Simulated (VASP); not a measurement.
# Adsorption of I2 on the (1 1 0) face of CaF2, part 3 of 11

Wanted: the adsorption energy and geometry of I2 on the (1 1 0) face of CaF2. The molecule starts over a bridge site, tilted. The start is a cell from a database of measured crystal structures.

VASP 6.6.1, plane waves and PAW; the level of theory is named at each step.

So far. Step 2 (Relaxing the slab): The run ended after 9 ionic steps, 0.320 eV below its first step, once the forces on the free atoms met EDIFFG = -0.03.

## Step 3: Vacuum level and density of states (continued)

Level of this step: r2SCAN; plane waves and PAW (Ca_pv, F) (VASP).

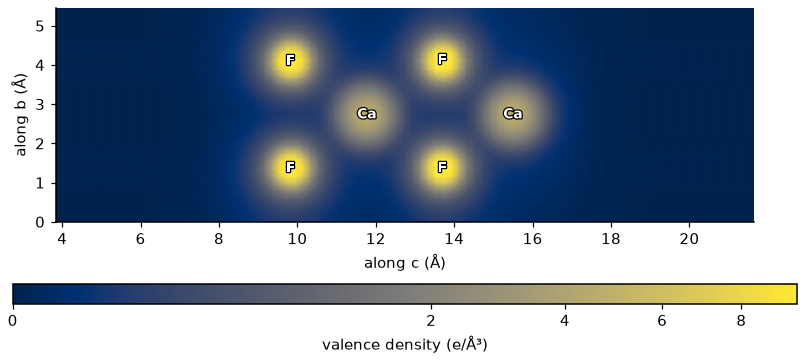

Valence density in the cb plane at fractional x = 0.000, with atoms of Ca and F within 0.2 Å of it. It is the smooth field of the valence electrons, not physical close to the nuclei. The map starts off the cell's origin, so that atoms lie inside it. The colour scale is stretched toward low values. The far vacuum is left out of the map.

The map of layer states is cut here 0.5 eV above the Fermi level, so it leaves out the states above that.

The vacuum level lies 7.00 eV above the highest filled level at the upper face; the two faces differ by 0.71 eV, the step that the slab's dipole of 0.164 e·Å makes.

VASP counts the dipole in electrons times Å, so a positive number points the physical dipole along −c.

The program found no field-free point at its default tolerance, but its printed level agrees with the flat part of the planar average.

## Step 4: The free molecule

This step: r2SCAN; plane waves and PAW (I) (VASP 6.6.1).

System of this step: I2. The cell holds 2 atoms: 2 I. Cell: a = 13.000 Å, b = 12.500 Å, c = 14.000 Å, α = 90.0°, β = 90.0°, γ = 90.0°. Vacuum lies along a, b and c.

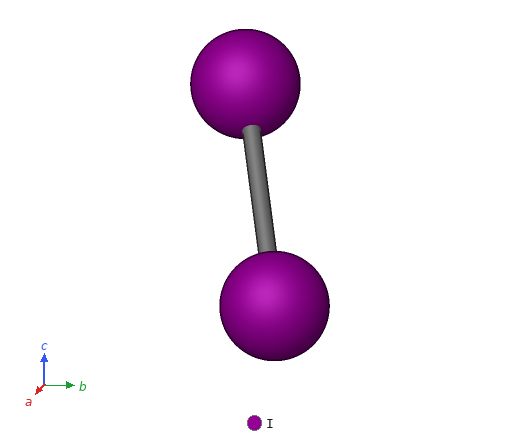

The cell of this step (iodine purple).

The adsorption energy needs the molecule on its own, relaxed in a large box with the same cutoff and functional.

File INCAR:

```
SYSTEM = I
PREC = Normal
ENCUT = 400
EDIFF = 1E-05
NELM = 120
ISMEAR = 0
SIGMA = 0.01
LREAL = Auto
ALGO = Normal
METAGGA = R2SCAN
LASPH = .TRUE.
NBANDS = 13
LORBIT = 11
LWAVE = .FALSE.
LCHARG = .FALSE.
NCORE = 4
IBRION = 2
NSW = 40
ISIF = 2
EDIFFG = -0.03
POTIM = 0.4
MAXMIX = 40
ISYM = 0
```

File POSCAR:

```
I
1.0
   13.0000000000      0.0000000000      0.0000000000
    0.0000000000     12.5000000000      0.0000000000
    0.0000000000      0.0000000000     14.0000000000
I
2
Direct
    0.4271320600      0.4703480300      0.5668249900
    0.5728679400      0.5296519700      0.4331750100
```

File KPOINTS:

```
Automatic mesh
0
Gamma
1 1 1
0 0 0
```

PAW data sets: I (PBE family, release 64).

Command:

```console
> mpirun -np 4 vasp_gam
```

The log of the run:

```text
[banner, memory and clock lines left out]
running    4 mpi-ranks, on    1 nodes
 distrk:  each k-point on    4 cores,    1 groups
 distr:  one band on    4 cores,    1 groups

 POSCAR found type information on POSCAR I
 POSCAR found :  1 types and       2 ions
|                                                                             |
|               ----> ADVICE to this user running VASP <----                  |
|                                                                             |
|     You have a (more or less) 'small supercell' and for smaller cells       |
|     it is recommended to use the reciprocal-space projection scheme!        |
|     The real-space optimization is not efficient for small cells and it     |
|     is also less accurate ...                                               |
|     Therefore, set LREAL=.FALSE. in the INCAR file.                         |
|                                                                             |

 [... a notice as in an earlier step ...]

 LDA part: xc-table for (None), standard interpolation
 POSCAR, INCAR and KPOINTS ok, starting setup
 FFT: planning ... GRIDC
 FFT: planning ... GRID_SOFT
 FFT: planning ... GRID
 WAVECAR not read
 entering main loop
       N       E                     dE             d eps       ncg     rms          rms(c)
DAV:   1     0.816347679795E+02    0.81635E+02   -0.24155E+03    26   0.481E+02
DAV:   2    -0.945738613116E+01   -0.91092E+02   -0.87838E+02    44   0.706E+01
DAV:   3    -0.493555627606E+02   -0.39898E+02   -0.39853E+02    39   0.633E+01
DAV:   4    -0.510650877998E+02   -0.17095E+01   -0.17092E+01    36   0.188E+01
DAV:   5    -0.510915502964E+02   -0.26462E-01   -0.26461E-01    36   0.350E+00    0.495E+00
DAV:   6    -0.486360170143E+02    0.24555E+01   -0.38359E-01    31   0.375E+00    0.380E+00
DAV:   7    -0.485822542214E+02    0.53763E-01   -0.33063E-01    36   0.317E+00    0.688E-01
DAV:   8    -0.485826544502E+02   -0.40023E-03   -0.34748E-02    31   0.116E+00    0.282E-01
DAV:   9    -0.485851263110E+02   -0.24719E-02   -0.18170E-03    34   0.335E-01    0.191E-01
DAV:  10    -0.485913186472E+02   -0.61923E-02   -0.35853E-03    26   0.407E-01    0.779E-02
DAV:  11    -0.485923201319E+02   -0.10015E-02   -0.44553E-04    39   0.155E-01    0.690E-02
DAV:  12    -0.485956172476E+02   -0.32971E-02   -0.15496E-03    26   0.337E-01    0.101E-01
DAV:  13    -0.485963256019E+02   -0.70835E-03   -0.21889E-04    26   0.131E-01    0.687E-02
DAV:  14    -0.485968918117E+02   -0.56621E-03   -0.15161E-04    26   0.121E-01    0.182E-02
DAV:  15    -0.485972555545E+02   -0.36374E-03   -0.13814E-04    26   0.102E-01    0.143E-02
DAV:  16    -0.485973797478E+02   -0.12419E-03   -0.20021E-05    36   0.442E-02    0.530E-03
DAV:  17    -0.485974546414E+02   -0.74894E-04   -0.10596E-05    26   0.316E-02    0.542E-03
DAV:  18    -0.485974889743E+02   -0.34333E-04   -0.41049E-06    26   0.219E-02    0.325E-03
DAV:  19    -0.485974991277E+02   -0.10153E-04   -0.12302E-06    26   0.126E-02    0.368E-03
DAV:  20    -0.485975015162E+02   -0.23885E-05   -0.19874E-07    28   0.575E-03
   1 F= -.48597502E+02 E0= -.48597502E+02  d E =-.485975E+02
 curvature:   0.00 expect dE= 0.000E+00 dE for cont linesearch  0.000E+00
 trial: gam= 0.00000 g(F)=  0.633E-01 g(S)=  0.000E+00 ort = 0.000E+00 (trialstep = 0.100E+01)
 search vector abs. value=  0.633E-01
 bond charge predicted
       N       E                     dE             d eps       ncg     rms          rms(c)
DAV:   1    -0.621614187534E+02   -0.13564E+02   -0.23584E+00    36   0.686E+00    0.143E+01
DAV:   2    -0.498156072727E+02    0.12346E+02   -0.13107E+03    31   0.150E+02    0.828E+00
DAV:   3    -0.487227685283E+02    0.10928E+01   -0.10709E+00    26   0.583E+00    0.377E+00
DAV:   4    -0.485616957018E+02    0.16107E+00   -0.20909E-01    36   0.234E+00    0.299E+00
DAV:   5    -0.485628743265E+02   -0.11786E-02   -0.20854E-02    31   0.882E-01    0.130E+00
DAV:   6    -0.485705600129E+02   -0.76857E-02   -0.56911E-03    26   0.394E-01    0.104E+00
DAV:   7    -0.485791694676E+02   -0.86095E-02   -0.21849E-03    31   0.242E-01    0.784E-01
DAV:   8    -0.485837868702E+02   -0.46174E-02   -0.77222E-04    31   0.155E-01    0.683E-01
DAV:   9    -0.485909913020E+02   -0.72044E-02   -0.11326E-03    26   0.160E-01    0.576E-01
DAV:  10    -0.485951729196E+02   -0.41816E-02   -0.23490E-04    31   0.730E-02    0.523E-01
DAV:  11    -0.486056327524E+02   -0.10460E-01   -0.99864E-04    26   0.132E-01    0.406E-01
DAV:  12    -0.486152434579E+02   -0.96107E-02   -0.65319E-04    39   0.115E-01    0.294E-01
DAV:  13    -0.486251488431E+02   -0.99054E-02   -0.65994E-04    26   0.117E-01    0.186E-01
DAV:  14    -0.486348768884E+02   -0.97280E-02   -0.66206E-04    26   0.104E-01    0.791E-02
DAV:  15    -0.486385282993E+02   -0.36514E-02   -0.12518E-04    34   0.494E-02    0.349E-02
DAV:  16    -0.486398811826E+02   -0.13529E-02   -0.24105E-05    36   0.226E-02    0.140E-02
DAV:  17    -0.486403284042E+02   -0.44722E-03   -0.62696E-06    26   0.154E-02    0.673E-03
DAV:  18    -0.486404167848E+02   -0.88381E-04   -0.83295E-07    18   0.926E-03    0.446E-03
DAV:  19    -0.486404466734E+02   -0.29889E-04   -0.65701E-07    28   0.785E-03    0.602E-04
DAV:  20    -0.486404536290E+02   -0.69557E-05   -0.31070E-07    18   0.608E-03
   2 F= -.48640454E+02 E0= -.48640454E+02  d E =-.429521E-01
 trial-energy change:   -0.042952  1 .order   -0.041383   -0.063279   -0.019488
 step:   1.3452(harm=  1.4450)  dis= 0.03215  next Energy=   -48.643882 (dE=-0.464E-01)
 bond charge predicted
       N       E                     dE             d eps       ncg     rms          rms(c)
DAV:   1    -0.486404800091E+02   -0.33336E-04   -0.28047E-01    26   0.238E+00    0.454E-01
DAV:   2    -0.487944497846E+02   -0.15397E+00   -0.97051E-02    31   0.126E+00    0.121E+00
DAV:   3    -0.487032314592E+02    0.91218E-01   -0.13684E-02    26   0.614E-01    0.771E-01
DAV:   4    -0.486613224605E+02    0.41909E-01   -0.70261E-03    31   0.306E-01    0.433E-01
DAV:   5    -0.486463597524E+02    0.14963E-01   -0.37246E-03    31   0.218E-01    0.176E-01
DAV:   6    -0.486443118347E+02    0.20479E-02   -0.75285E-04    39   0.102E-01    0.628E-02
DAV:   7    -0.486441991196E+02    0.11272E-03   -0.82126E-05    31   0.377E-02    0.244E-02
DAV:   8    -0.486442193061E+02   -0.20187E-04   -0.23466E-05    31   0.198E-02    0.630E-03
DAV:   9    -0.486442291071E+02   -0.98010E-05   -0.18311E-06    28   0.107E-02
   3 F= -.48644229E+02 E0= -.48644229E+02  d E =-.467276E-01
 curvature:  -0.69 expect dE=-0.209E-04 dE for cont linesearch -0.198E-04
 trial: gam=-0.02085 g(F)=  0.305E-04 g(S)=  0.000E+00 ort = 0.135E-02 (trialstep = 0.107E+01)
 search vector abs. value=  0.168E-05
 reached required accuracy - stopping structural energy minimisation
```

It took 98 s on 4 MPI ranks of Intel Xeon Platinum 8488C (Sapphire Rapids), shared host; peak memory 1.1 GiB; 6.4 min of CPU time.

Parts of OUTCAR (step 4):

```text
 Found      1 irreducible k-points:

   k-points           NKPTS =      1   k-points in BZ     NKDIM =      1   number of bands    NBANDS=     13

   dimension x,y,z NGX =    64 NGY =   64 NGZ =   70
   dimension x,y,z NGXF=   128 NGYF=  128 NGZF=  140

   ENCUT  =  400.0 eV  29.40 Ry    5.42 a.u.  21.20 20.38 22.83*2*pi/ulx,y,z

   NELECT =      14.0000    total number of electrons

 E-fermi :  -6.1512

 k-point     1 :       0.0000    0.0000    0.0000
  band No.  band energies     occupation
    ...
      3      -9.6639      2.00000
      4      -7.9075      2.00000
      5      -7.9068      2.00000
      6      -6.2115      2.00000
      7      -6.2107      2.00000
      8      -4.0555      0.00000
      9       0.0881      0.00000
     10       0.8227      0.00000
     11       0.9534      0.00000
     12       1.0560      0.00000
    ...

  Total       -0.0242778     -0.0506750     -0.0321422     -0.0104896      0.0149230      0.0296147
  in kB       -0.0170978     -0.0356880     -0.0226363     -0.0073874      0.0105096      0.0208563
  external PRESSURE =      -0.0251407 kB  Pullay stress =       0.0000000 kB

  energy-cutoff  :      400.00
  volume of cell :     2275.00
      direct lattice vectors                 reciprocal lattice vectors
    13.000000000  0.000000000  0.000000000     0.076923077  0.000000000  0.000000000
     0.000000000 12.500000000  0.000000000     0.000000000  0.080000000  0.000000000
     0.000000000  0.000000000 14.000000000     0.000000000  0.000000000  0.071428571

 POSITION                                       TOTAL-FORCE (eV/Angst)
 -----------------------------------------------------------------------------------
      5.58486      5.89197      7.90366         0.014043      0.000711     -0.014036
      7.41514      6.60803      6.09634        -0.014043     -0.000711      0.014036
 -----------------------------------------------------------------------------------
    total drift:                                0.000007     -0.000011     -0.000004

  FREE ENERGIE OF THE ION-ELECTRON SYSTEM (eV)
  ---------------------------------------------------
  free  energy   TOTEN  =       -48.6442291071 eV

  energy  without entropy=      -48.6442291071  energy(sigma->0) =      -48.64422911

 total charge
# of ion       s       p       d       tot
------------------------------------------
    1        1.522   2.721   0.024   4.268
    2        1.522   2.721   0.024   4.268
--------------------------------------------------
tot          3.045   5.443   0.048   8.535

[... 1 part as in an earlier step ...]

[... 3 further parts left out ...]
```

CONTCAR:

```
I
   1.00000000000000
    13.0000000000000000    0.0000000000000000    0.0000000000000000
     0.0000000000000000   12.5000000000000000    0.0000000000000000
     0.0000000000000000    0.0000000000000000   14.0000000000000000
  I
     2
Direct
     0.4296049599852145    0.4713577033338208    0.5645472734546444
     0.5703950400147855    0.5286422966661792    0.4354527265453556
```

Step by step:

```tsv
step	energy less that of the first step (eV)	largest force (eV/Å)
1	0.0000	0.9054
2	-0.0430	0.2789
3	-0.0467	0.0199
```

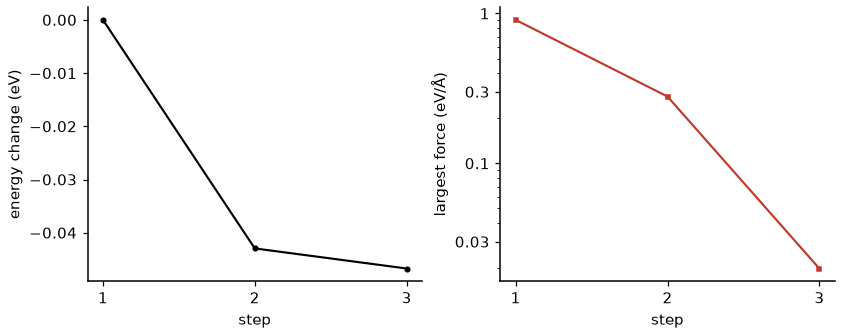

Energy and largest force along the relaxation.

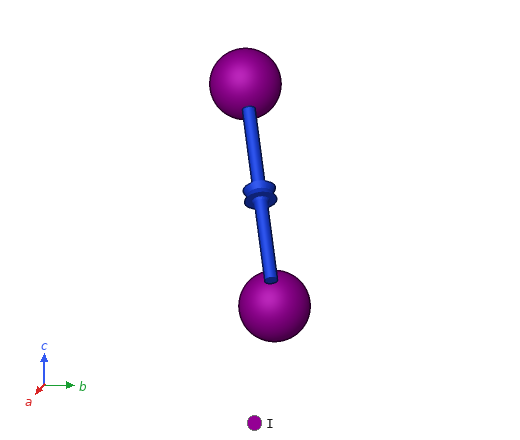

Displacements in the relaxation, exaggerated; the longest in the cell stands for 0.05 Å.

The atoms that moved most (Å):

```tsv
atom	dx	dy	dz	length
I1	0.032	0.013	-0.032	0.047
I2	-0.032	-0.013	0.032	0.047
```

Final coordinates:

```cif
data_structure
_symmetry_space_group_name_H-M 'P 1'
_symmetry_Int_Tables_number 1
_cell_length_a 13.0000
_cell_length_b 12.5000
_cell_length_c 14.0000
_cell_angle_alpha 90.000
_cell_angle_beta 90.000
_cell_angle_gamma 90.000
_cell_volume 2275.00
loop_
_atom_site_label
_atom_site_type_symbol
_atom_site_fract_x
_atom_site_fract_y
_atom_site_fract_z
_atom_site_occupancy
I1 I 0.42960 0.47136 0.56455 1
I2 I 0.57040 0.52864 0.43545 1
```

This step gave:

```yaml
electronic_cycles: 49
electrons: 14
free_energy_toten: -48.64 eV
gap_between_the_highest_filled_and_lowest_empty_level: 2.155 eV
```

The run ended after 3 ionic steps, 0.047 eV below its first step, once the forces on the free atoms met EDIFFG = -0.03.

Energy at zero smearing: -48.64423 eV.

(Continued in part 4 of 11.)

[Lines on the potential files, build, host, timing and source positions are cut from VASP's logs without a mark.]

[Logs are printed without paths, hosts, clocks, repeated set-up lines and the standing remarks that a program may print on its own settings, such as how far it seeks lower states.]

[Hosts, paths, dates, database ids (printed as entryN), source tags and the programs' standing remarks are cut or masked in the printed files.]

[Runs that stopped without an error message from VASP are left out.]

[In band tables of VASP the shares of atoms and orbitals are scaled to a sum of 1 inside the atoms' spheres.]
